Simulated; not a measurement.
Consider KCo2S2, space group I4/mmm.

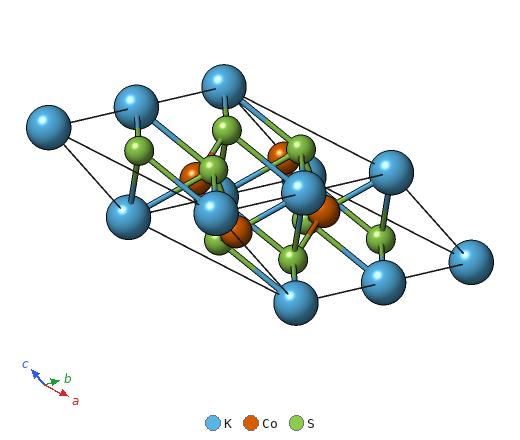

The structure (potassium blue, cobalt orange, sulfur green). Bonds to atoms that aren't drawn are left out. Some periodic images of atoms are drawn too.

Symmetry: I4/mmm, No. 139, tetragonal system. Conventional cell: a = 3.673 Å, b = 3.673 Å, c = 13.655 Å, α = 90.00°, β = 90.00°, γ = 90.00°. Nearest to K lie 8 S at 3.27 Å. Nearest to Co lie 4 S at 2.33 Å and 4 Co at 2.60 Å. Nearest to S lie 4 Co at 2.33 Å and 4 K at 3.27 Å. Farther neighbours and most contacts between anions are not listed.

```xyz
10
Lattice="-1.8367 1.8367 6.8277 3.6734 -3.6734 13.6554 1.8367 1.8367 -6.8277" Properties=species:S:1:pos:R:3 pbc="T T T"
K     0.0000    0.0000    0.0000
K     1.8367   -1.8367    6.8277
Co    1.8367    0.0000    3.4139
Co    3.6734   -1.8367   10.2416
Co    0.0000    1.8367    3.4139
Co    1.8367    0.0000   10.2416
S     0.0000    0.0000    8.8114
S     1.8367   -1.8367   15.6391
S     0.0000    0.0000    4.8440
S     1.8367   -1.8367   11.6717
```

Method: LDA with U = 4.55 eV on Co d; plane-wave spin-polarised DFT, collinear, default PAW files, self-consistent single point. Run with cutoff 420 eV, 12×6×12 k-mesh, Fermi-Dirac occupations, smearing width 0.1 eV, initial order antiferro q=(0,1/2,0) +-+-, supercell matrix ([1, 0, 0], [0, 2, 0], [0, 0, 1]), start orbitals atoms, PAW set soft 2, starting moments 0 0 3 -3 3 -3 0 0 0 0 μB. Functional: LDA with U = 4.55 eV on Co d. This is not the lowest state: the start «ferro ++» had converged 4.8 meV an atom lower before its run was cut in a later stage, so the results are those of an excited state. The cell is a computed entry of a database, at its computed volume; whether it is the phase that this substance takes at low temperature was not checked, so the results belong to this structure alone. This state has no gap, for one spin at least.

Question: Give the site moment at this level of theory.

Opposed moments of equal size cancel, so the cell has no net moment. Symmetry leaves 3 kinds of site among the 10 atoms, and equivalent atoms carry values of equal size. Of the site moment by atom, the largest in size is 2.02 μB, on Co3.

Site moment by atom:

| atom | site moment (μB) |
| --- | --- |
| K1 | 0.00 |
| K2 | 0.00 |
| Co3 | 2.02 |
| Co4 | -2.02 |
| Co5 | 2.02 |
| Co6 | -2.02 |
| S7 | 0.08 |
| S8 | -0.08 |
| S9 | 0.08 |
| S10 | -0.08 |

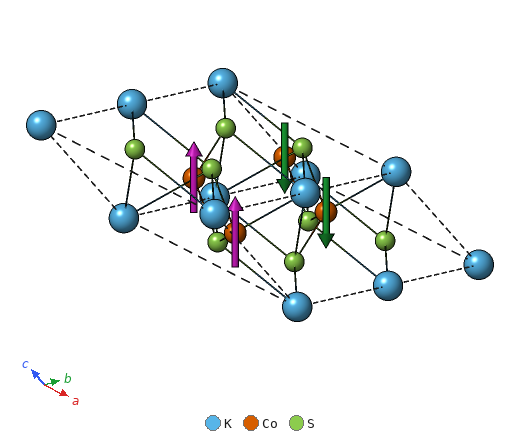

Site moment as arrows, the longest 2.02 μB. Up and down stand for the sign. Arrows give size and sign along the axis of quantisation, drawn up and down the page. The two directions have two colours.

Cost of the run (SCF, LDA+U, spin-polarised, KCo2S2, 10 atoms, k-mesh 12×6×12, cutoff 420 eV): 2.9 min of wall time on 4 threads of Intel Xeon Platinum 8488C (Sapphire Rapids), shared host.

[Logs and program files are shortened in this print: banners, set-up blocks, solver, clock and traceback lines can be left out without a mark of their own.]

[Logs are printed without paths, hosts, clocks, repeated set-up lines and the standing remarks that a program may print on its own settings, such as how far it seeks lower states.]

[Hosts, paths, dates, database ids (printed as entryN), source tags and the programs' standing remarks are cut or masked in the printed files.]

[Where a cell is said to come from a database of computed structures, the database is the Materials Project.]
